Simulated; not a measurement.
# PbS (Galena, Fm-3m) under biaxial strain in the (111) plane, part 2 of 3

Aim: how do the optical modes of PbS (Galena, Fm-3m) shift and split under this strain?

DFT PBE, scalar-relativistic, plane waves, PAW; PAW set soft_1.

So far. Step 3 (Tight relaxation): The forces vanish by symmetry and the pressure is -0.001 GPa, within the tolerances set. The cell now holds 27.12 Å³/atom.

The database entry behind the starting cell differs from later determinations by our own check (about 0.1 % short), so it need not match the best structure at ambient conditions.

In doubt: the program warns that the response may not be converged on this k-mesh (step 6), which bears on the force constants and all frequencies.

### Step 4. Zone-centre response at rest

The modes at rest are the reference of the series, and the response to a field gives the dielectric tensor and the Born charges.

Input file input.yaml:

```yaml
crystal:
  lattice:
    - [0.0, 3.0045684582, 3.0045684582]
    - [3.0045684582, 0.0, 3.0045684582]
    - [3.0045684582, 3.0045684582, 0.0]
  atoms:
    - { symbol: S, position: [0.5, 0.5, 0.5] }
    - { symbol: Pb, position: [0.0, 0.0, 0.0] }
kpoints:
  mp_grid: { grid: [16, 16, 16] }
hamiltonian:
  xc: pbe
  pseudopotentials: { kind: paw, paw: { folder: soft_1 } }
scf:
  occupations: { method: fixed }
output:
  eigenvalues: true
phonons:
  method: dfpt
  dielectric: true
  rigid_motions: translations
```

The run is started by

```bash
$ dft run input.yaml --threads 4 --pin off --max-ram 10240MiB --backend cpu --events-out ev --progress --plain --runs-dir out
```

Numbers of over 12 decimals in the logs are rounded to 6 here.

What it wrote:

```text
[...]
Crystal: 2 atoms, lattice volume = 54.247 Å³
Basis set: ecut = 420 eV, 1067 PW (Γ), exchange–correlation on 60×60×60 points (8 copies of the dense FFT grid, shifted against one another)
Bands: 14, of which v1, the nominal top of the filled ones, is band 10 counted from 1 (9 counted from 0)
Symmetry: 48 space group operations
k-points: 349 of 4096 (irreducible under 8 space group operations, time reversal used)
[...]
SCF iter   1: F=—  HF=-12812.300342 eV  |F-HF|=—  |Δ(HF+E_count)|=         —  Δρ=3.14e-2  dr2=1.22e0  ethr=3.10e-3  ⟨swp⟩=4.9  Hψ=24404  notcnv=0  defer=632
[...]
SCF iter   9: F=-12811.990435 eV  HF=-12811.990435 eV  |F-HF|=1.09e-11  |Δ(HF+E_count)|=  2.13e-10  Δρ=1.23e-7  dr2=7.09e-12  ethr=1.00e-12  ⟨swp⟩=7.8  Hψ=36230  notcnv=0
SCF 1 converged in 9 iterations: F = -12811.990435 eV  dr2 = 7.09e-12
[...]
DFPT response loops at Γ: preconditioner auto → none (the input reference at scf.mixing.eps_inf says where Resta's filter doesn't serve); β = 0.50; Broyden in place of MSR1
── the response to a field inside a basis, on 16×16×16 k-points: an SCF that follows is theirs, and a resumed run solves both again ──
Bands: 11, of which v1, the nominal top of the filled ones, is band 10 counted from 1 (9 counted from 0)
k-points: 408 of 4096 (irreducible under 12 space group operations)
[...]
Eigensolver: Dense (408 Hₖ)
SCF iter   1: F=—  HF=-12811.988580 eV  |F-HF|=—  |Δ(HF+E_count)|=         —  Δρ=1.15e-4  dr2=1.34e-6  ethr=1.00e-1
[...]
SCF iter   3: F=-12811.988582 eV  HF=-12811.988582 eV  |F-HF|=9.55e-9  |Δ(HF+E_count)|=   5.38e-7  Δρ=1.06e-5  dr2=2.03e-8  ethr=1.36e-9
SCF 1 converged in 3 iterations: F = -12811.988582 eV  dr2 = 2.03e-8
[...]
SCF converged after 9 iterations
Free energy (F): -12811.990435 eV
[...]
Internal energy: -12811.990435 eV  (E = F + TS)
E sigma→0 (E₀):  -12811.990435 eV
Fermi energy:    7.919858 eV
[...]
--- Band table (eV; the first three rows and the last of 349) ---
  k-point 0: bands = [... 6 lower, 1.8528, 5.9774, 5.9774, 5.9774, 13.0598, 13.0598, 13.0598, 14.7607]
  k-point 1: bands = [... 6 lower, 1.7473, 5.9871, 5.9871, 6.0562, 12.6795, 12.8412, 12.8412, 14.7524]
  k-point 2: bands = [... 6 lower, 1.4597, 6.0160, 6.0160, 6.2651, 11.9071, 12.3403, 12.3403, 14.6952]
  k-point 348: bands = [... 6 lower, 0.1502, 3.8291, 3.8291, 7.0137, 10.1719, 12.6091, 12.6091, 16.0502]
--- Phonons (Γ-DFPT): 2 representative perturbations + reference, on 349 of 4096 k-points (Σ response iterations 6) ---
  k mesh reduced under 8 symmetry operations, with k and −k counted as one. Each operation leaves every solved perturbation unchanged. A smaller set is not considered because the run solves the response to a homogeneous field
  ASR residual: 6.414e-5 → 0.000e0 eV/Å²; symmetrization residual: 6.163e-6 eV/Å²
  ASR residual per site (eV/Å²): 5.23e-6 6.41e-5
  Γ frequencies (cm⁻¹): 0.00 0.00 0.00 43.09 43.09 43.09
  ε∞ (high-frequency dielectric tensor):
       15.762479    -0.000000    -0.000000
       -0.000000    15.762479     0.000000
       -0.000000     0.000000    15.762479
  ε⁰ (static dielectric tensor: ions relaxed, cell fixed):
      356.130131     0.000000     0.000000
        0.000000   356.130131     0.000000
        0.000000     0.000000   356.130131
  ε⁰ − ε∞ (ionic part):
      340.367652     0.000000     0.000000
        0.000000   340.367652     0.000000
        0.000000     0.000000   340.367652
  softest optical mode at Γ: 43.09 cm⁻¹; the repairs (sum rule, projections) moved no ω² at Γ by more than (0.63 cm⁻¹)²
  Born effective charges Z* (e; rows j = field, columns β = displacement):
    site 0:
        -4.39841   -0.00000   -0.00000
         0.00000   -4.39841    0.00000
         0.00000   -0.00000   -4.39841
    site 1:
         4.39841    0.00000    0.00000
        -0.00000    4.39841   -0.00000
        -0.00000    0.00000    4.39841
  Z* charge neutrality: 4.472e-3 e pre-enforcement
  solved inside a basis spanned on kpoints, on 16×16×16 k-points, its susceptibility summed on 20×20×20: ε∞ is read to err by 6.8e-2, Z* by 2.7e-2 e (field_mesh: kpoints solves on kpoints); Z* is corrected for what the basis lacks
  optical modes at Γ without the LO–TO term, one row a degenerate level:
      ω (cm⁻¹)  modes    IR ((D/Å)²/amu)
         43.09      3            48.2272
  optical modes at Γ + LO–TO along q̂ = [1.0000, 0.0000, 0.0000]:
      ω (cm⁻¹)  modes    IR ((D/Å)²/amu)
         43.09      2            32.1515
        204.83      1            16.0757
  optical modes at Γ + LO–TO along q̂ = [0.0000, 1.0000, 0.0000]:
      ω (cm⁻¹)  modes    IR ((D/Å)²/amu)
         43.09      2            32.1515
        204.83      1            16.0757
  optical modes at Γ + LO–TO along q̂ = [0.0000, 0.0000, 1.0000]:
      ω (cm⁻¹)  modes    IR ((D/Å)²/amu)
         43.09      2            32.1515
        204.83      1            16.0757
```

The job ended after 80 s (4 threads of Arm Neoverse V1, shared host; peak memory 1.4 GiB).

In the SCF lines HF is the Harris–Foulkes energy and dr2 the Hartree energy of the density residual, in eV; the loop may stop once dr2 is under the threshold and the program's other checks hold. Hψ counts applications of the Hamiltonian.

Numbers from this step:

| Item | Value |
| --- | --- |
| sum-rule residual before enforcement | 6.41e-5 eV/Å² |
| miss of the charge sum rule | 0.004472 e |
| estimated error of the dielectric tensor | 0.06815 |
| estimated error of the Born charges | 0.02724 e |
| point group | m-3m |
| highest optical mode at the zone centre (no LO-TO term) | 43.09 cm⁻¹ |
| lowest optical zone-centre mode | 43.09 cm⁻¹ |
| mean high-frequency dielectric constant | 15.76 |
| largest Born charge (third of the trace) | -4.398 e |
| mean static dielectric constant | 356.1 |
| top of the zone-centre spectrum with the field | 204.8 cm⁻¹ |

Without the LO-TO term. Patterns of degenerate modes are one choice out of their space. Modes at Γ, with each element's share of the kinetic energy:

```csv
mode,frequency (cm⁻¹),symmetry,S %,Pb %
1,0.0,acoustic,13,87
2,0.0,acoustic,13,87
3,0.0,acoustic,13,87
4,43.1,T1u,87,13
5,43.1,T1u,87,13
6,43.1,T1u,87,13
```

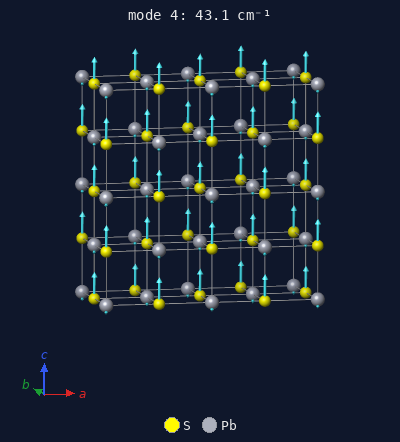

Displacement patterns of mode 4 at Γ; arrows are exaggerated. 2×1×2 conventional cells are drawn. Some periodic images of atoms are drawn too.

Optical modes at the zone centre, without and with the macroscopic field of the longitudinal modes; each column is sorted by frequency, so a row need not hold one and the same mode. Modes with and without the field, by row:

```csv
rank among optical modes,no field (cm⁻¹),"q along (1, 0, 0) (cm⁻¹)"
1,43.1,43.1
2,43.1,43.1
3,43.1,204.8
```

Born charge (rows field, columns displacement) (e), principal values of the symmetric part by kind of site:

```csv
atom,atoms with these values,low,middle,high,mean
S1,1,-4.40,-4.40,-4.40,-4.40
Pb2,1,4.40,4.40,4.40,4.40
```

In full for S1:

```
-4.40  0.00  0.00
 0.00 -4.40  0.00
 0.00  0.00 -4.40
```

High-frequency dielectric tensor:

```
15.76  0.00  0.00
 0.00 15.76  0.00
 0.00  0.00 15.76
```

Static dielectric tensor (ions relaxed, fixed cell):

```
356.1   0.0   0.0
  0.0 356.1   0.0
  0.0   0.0 356.1
```

Transverse modes. Infrared lines, with heights relative to the strongest:

```csv
position (cm⁻¹),label,relative intensity
43,T1u,100
```

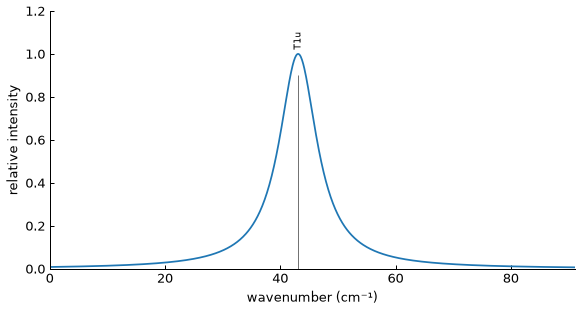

The infrared spectrum, broadened with Lorentzians of width 8 cm⁻¹; bars mark the lines.

Before it was imposed, the acoustic sum rule was missed by 6.4e-5 eV/Å² and the charge sum rule by 0.0045 e. Small misses are needed for a sound result but don't prove that mesh and cutoff are converged. The lowest optical mode is real, 43.1 cm⁻¹.

### Step 5. Relaxation of a member: biaxial strain of -2 % in the (111) plane

The cell takes a biaxial strain of -2 % in the (111) plane. The strained lengths are held, while the rest of the cell and the atoms relax.

Input file input.yaml:

```yaml
crystal:
  lattice:
    - [0.0599129767, 3.0043900658, 3.0043900658]
    - [3.0043900658, 0.0599129767, 3.0043900658]
    - [3.0043900658, 3.0043900658, 0.0599129767]
  atoms:
    - { symbol: S, position: [0.5, 0.5, 0.5] }
    - { symbol: Pb, position: [0.0, 0.0, 0.0] }
  conventional_axes: [[-1, 1, 0], [0, -1, 1], [1, 1, 1]]
kpoints:
  mp_grid: { grid: [16, 16, 16] }
hamiltonian:
  xc: pbe
  pseudopotentials: { kind: paw, paw: { folder: soft_1 } }
scf:
  occupations: { method: gaussian, width: 0.02 }
output:
  forces: true
  stress: true
  eigenvalues: true
relax:
  adjacent_minimum: "off"
  f_tol: 0.001
  max_steps: 60
  cell: { stress_tol: 0.01, fix: [a, b, gamma] }
```

What it wrote:

```text
[...]
Crystal: 2 atoms, lattice volume = 52.615 Å³
Basis set: ecut = 420 eV, 1001 PW (Γ), exchange–correlation on 60×60×60 points (8 copies of the dense FFT grid, shifted against one another)
Bands: 14, of which v1, the nominal top of the filled ones, is band 10 counted from 1 (9 counted from 0)
Symmetry: 12 space group operations
[...]
k-points: 417 of 4096
[...]
k-point 416: bands = [... 6 lower, -0.6063, 6.6744, 6.6744, 8.4055, 8.8964, 10.5065, 10.5065, 16.8998]
--- Relaxed structure (3 steps of the walk, 3 accepted, 1 SCFs on fresh bases) ---
[...]
cell:  # Å, volume = 53.1307 Å³
    - [0.079731, 3.024209, 3.024209]
    - [3.024209, 0.079731, 3.024209]
    - [3.024209, 3.024209, 0.079731]
  atoms:
    - { symbol: S, position: [0.500000, 0.500000, 0.500000] }
    - { symbol: Pb, position: [0, 0, 0] }
[key lines of the parts left out:]
SCF converged after 9 iterations
Free energy (F): -12811.979288 eV
Fermi energy:    8.499607 eV
P = ⅓ Tr σ = 1.1129 GPa (11.129 kbar)
```

Elapsed: 24 s, on 4 threads; peak memory 0.6 GiB.

Relaxation path:

```csv
step,energy less that of the first step (eV),largest force component (eV/Å),pressure (GPa),volume (Å³)
1,0.0000,0.0000,1.70,52.62
2,-0.0012,0.0000,0.96,53.26
3,-0.0013,0.0000,1.11,53.13
4*,-0.0014,0.0000,1.11,53.13
```

Relaxation steps marked * repeat the geometry before them on a plane-wave basis chosen anew for their cell, so energy and pressure can jump there.

The run keeps the 12 symmetry operations that it works with, so distortions that break them were not tested.

```csv
"conventional cell, symmetrised",before,after,change
a (Å),4.164,4.164,+0.0 %
b (Å),4.164,4.164,+0.0 %
c (Å),10.511,10.614,+1.0 %
volume (Å³/atom),26.31,26.57,+1.0 %
```

Final coordinates:

```
S Pb
1.0
     0.07973    3.02421    3.02421
     3.02421    0.07973    3.02421
     3.02421    3.02421    0.07973
S Pb
1 1
Direct
  0.50000 0.50000 0.50000
  0.00000 0.00000 0.00000
```

Numbers from this step:

```yaml
pressure: 1.113 GPa
gap_on_the_k_mesh: 0.1904 eV
volume_per_atom: 26.57 Å³
```

The forces vanish by symmetry.

The cell grew by 1.0 % in volume.

### Step 6. Zone-centre modes of the member: biaxial strain of -2 % in the (111) plane

The zone-centre modes follow for biaxial strain of -2 % in the (111) plane, with the response to a field.

input.yaml, the sections that differ from step 5:

```yaml
crystal:
  lattice:
    - [0.0797314279, 3.024208517, 3.024208517]
    - [3.024208517, 0.0797314279, 3.024208517]
    - [3.024208517, 3.024208517, 0.0797314279]
  atoms:
    - { symbol: S, position: [0.5, 0.5, 0.5] }
    - { symbol: Pb, position: [0.0, 0.0, 0.0] }
output:
  eigenvalues: true
phonons:
  method: dfpt
  dielectric: true
  rigid_motions: translations
# kpoints, hamiltonian, scf: as in step 5
# relax: removed
```

What it wrote:

```text
[...]
Crystal: 2 atoms, lattice volume = 53.131 Å³
Basis set: ecut = 420 eV, 1001 PW (Γ), exchange–correlation on 60×60×60 points (8 copies of the dense FFT grid, shifted against one another)
Bands: 14, of which v1, the nominal top of the filled ones, is band 10 counted from 1 (9 counted from 0)
Symmetry: 12 space group operations
k-points: 1098 of 4096 (irreducible under 2 space group operations, time reversal used)
[...]
SCF iter   1: F=—  HF=-12812.279134 eV  |F-HF|=—  |Δ(HF+E_count)|=         —  Δρ=3.13e-2  dr2=1.17e0  ethr=3.10e-3  ⟨swp⟩=7.3  Hψ=103105  notcnv=0
[...]
SCF iter   8: F=-12811.979288 eV  HF=-12811.979288 eV  |F-HF|=1.27e-11  |Δ(HF+E_count)|=   2.26e-9  Δρ=2.72e-7  dr2=3.54e-11  ethr=1.00e-12  ⟨swp⟩=7.9  Hψ=80242  notcnv=0
SCF 1 converged in 8 iterations: F = -12811.979288 eV  dr2 = 3.54e-11
[...]
NSCF: frozen V_eff on 39 k-points
[...]
Bands: 11, of which v1, the nominal top of the filled ones, is band 10 counted from 1 (9 counted from 0)
k-points: 570
[...]
Eigensolver: Dense (570 Hₖ)
SCF iter   1: F=—  HF=-12811.977425 eV  |F-HF|=—  |Δ(HF+E_count)|=         —  Δρ=1.10e-4  dr2=1.20e-6  ethr=1.00e-1
[...]
SCF iter   3: F=-12811.977427 eV  HF=-12811.977427 eV  |F-HF|=1.38e-9  |Δ(HF+E_count)|=   4.62e-7  Δρ=1.06e-5  dr2=2.49e-8  ethr=1.26e-9
SCF 1 converged in 3 iterations: F = -12811.977427 eV  dr2 = 2.49e-8
[...]
WARN: field response: ε∞ stands inside a basis, on 18×18×18 points; the force constants stand on the 16×16×16 k-mesh, whose period is 12.92 times the interband length at k = (0.0000, 0.0000, -0.5000), direct gap 0.391 eV, under 14: take them and everything formed from them as unconverged, and compare with a denser kpoints.mp_grid
SCF converged after 8 iterations
Free energy (F): -12811.979288 eV
[...]
Internal energy: -12811.979288 eV  (E = F + TS)
E sigma→0 (E₀):  -12811.979288 eV
Fermi energy:    8.499605 eV
[...]
--- Band table (eV; the first three rows and the last of 1098) ---
  k-point 0: bands = [... 6 lower, 2.1956, 6.0028, 6.3013, 6.3013, 13.4391, 13.4391, 13.4603, 14.7151]
  k-point 1: bands = [... 6 lower, 2.0866, 6.0259, 6.3089, 6.3697, 13.0388, 13.2081, 13.2166, 14.8354]
  k-point 2: bands = [... 6 lower, 1.7901, 6.0770, 6.3317, 6.5636, 12.2296, 12.6722, 12.6847, 14.9989]
  k-point 1097: bands = [... 6 lower, -0.6063, 6.6744, 6.6744, 8.4055, 8.8964, 10.5065, 10.5065, 16.8998]
[...]
ASR residual: 1.067e-4 → 0.000e0 eV/Å²; symmetrization residual: 6.710e-6 eV/Å²
  ASR residual per site (eV/Å²): 8.31e-5 1.07e-4
  Γ frequencies (cm⁻¹): 0.00 0.00 0.00 34.47 68.75 68.75
  ε∞ (high-frequency dielectric tensor):
       16.506946     0.401069     0.401069
        0.401069    16.506946     0.401069
        0.401069     0.401069    16.506946
  ε⁰ (static dielectric tensor: ions relaxed, cell fixed):
      313.817200   171.682658   171.682658
      171.682658   313.817200   171.682658
      171.682658   171.682658   313.817200
  ε⁰ − ε∞ (ionic part):
      297.310254   171.281589   171.281589
      171.281589   297.310254   171.281589
      171.281589   171.281589   297.310254
[...]
Born effective charges Z* (e; rows j = field, columns β = displacement):
    site 0:
        -4.40870   -0.18298   -0.18298
        -0.18298   -4.40870   -0.18298
        -0.18298   -0.18298   -4.40870
    site 1:
         4.40870    0.18298    0.18298
         0.18298    4.40870    0.18298
         0.18298    0.18298    4.40870
  Z* charge neutrality: 5.475e-3 e pre-enforcement
  solved inside a basis spanned on kpoints, on 18×18×18 k-points transformed towards the longest dipole: ε∞ is read to err by 6.3e-2, Z* by 2.3e-2 e (field_mesh: kpoints solves on kpoints); Z* is corrected for what the basis lacks
  optical modes at Γ without the LO–TO term, one row a degenerate level:
      ω (cm⁻¹)  modes    IR ((D/Å)²/amu)
         34.47      1            18.9437
         68.75      2            29.6763
  optical modes at Γ + LO–TO along q̂ = [1.0000, 0.0000, 0.0000]:
      ω (cm⁻¹)  modes    IR ((D/Å)²/amu)
         49.93      1            17.5136
         68.75      1            14.8381
        206.97      1            16.2682
  optical modes at Γ + LO–TO along q̂ = [0.0000, 1.0000, 0.0000]:
      ω (cm⁻¹)  modes    IR ((D/Å)²/amu)
         49.93      1            17.5136
         68.75      1            14.8381
        206.97      1            16.2682
  optical modes at Γ + LO–TO along q̂ = [0.0000, 0.0000, 1.0000]:
      ω (cm⁻¹)  modes    IR ((D/Å)²/amu)
         49.93      1            17.5136
         68.75      1            14.8381
        206.97      1            16.2682
```

The job ended after 2.4 min (4 threads; peak memory 2.7 GiB; 8.7 min of CPU time).

Numbers from this step:

```yaml
sum_rule_residual_before_enforcement: 1.07e-4 eV/Å²
miss_of_the_charge_sum_rule: 0.005475 e
estimated_error_of_the_dielectric_tensor: 0.06272
estimated_error_of_the_born_charges: 0.02258 e
point_group: -3m
highest_optical_mode_at_the_zone_centre_no_lo_to_term: 68.75 cm⁻¹
lowest_optical_zone_centre_mode: 34.47 cm⁻¹
mean_high_frequency_dielectric_constant: 16.51
largest_born_charge_third_of_the_trace: -4.409 e
mean_static_dielectric_constant: 313.8
top_of_the_zone_centre_spectrum_with_the_field: 207.0 cm⁻¹
```

Without the LO-TO term. Patterns of degenerate modes are one choice out of their space. The modes at Γ (shares of kinetic energy by element, %):

```csv
mode,frequency (cm⁻¹),symmetry,S %,Pb %
1,0.0,acoustic,13,87
2,0.0,acoustic,13,87
3,0.0,acoustic,13,87
4,34.5,A2u,87,13
5,68.8,Eu,87,13
6,68.8,Eu,87,13
```

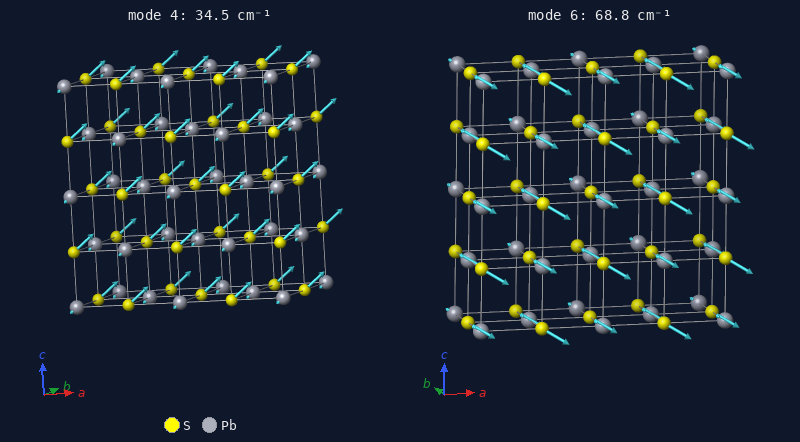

Displacement patterns of modes 4 and 6 at Γ; arrows are exaggerated. 2×1×2 conventional cells are drawn. Some periodic images of atoms are drawn too.

Transverse modes. Infrared lines, with heights relative to the strongest:

```csv
position (cm⁻¹),label,relative intensity
34,A2u,64
69,Eu,100
```

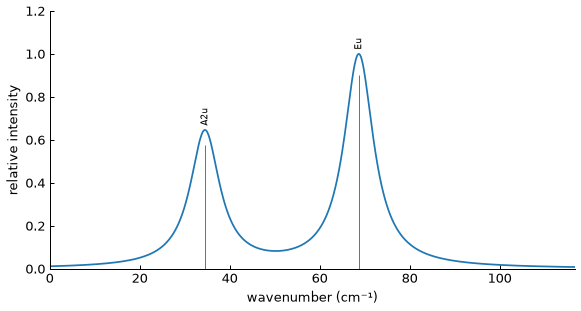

The infrared spectrum, broadened with Lorentzians of width 8 cm⁻¹; bars mark the lines.

Without the LO-TO term the lowest optical mode is real, 34.5 cm⁻¹, and the highest lies at 68.8 cm⁻¹.

The log warns of the k mesh: “the force constants stand on the 16×16×16 k-mesh, whose period is 12.92 times the interband length at k = (0.0000, 0.0000, -0.5000), direct gap 0.391 eV, under 14: take them and everything formed from them as unconverged”. So the frequencies of this run count as unconverged too.

(Continued in part 3 of 3.)

[Logs are printed without paths, hosts, clocks, repeated set-up lines and the standing remarks that a program may print on its own settings, such as how far it seeks lower states.]

[Hosts, paths, dates, database ids (printed as entryN), source tags and the programs' standing remarks are cut or masked in the printed files.]
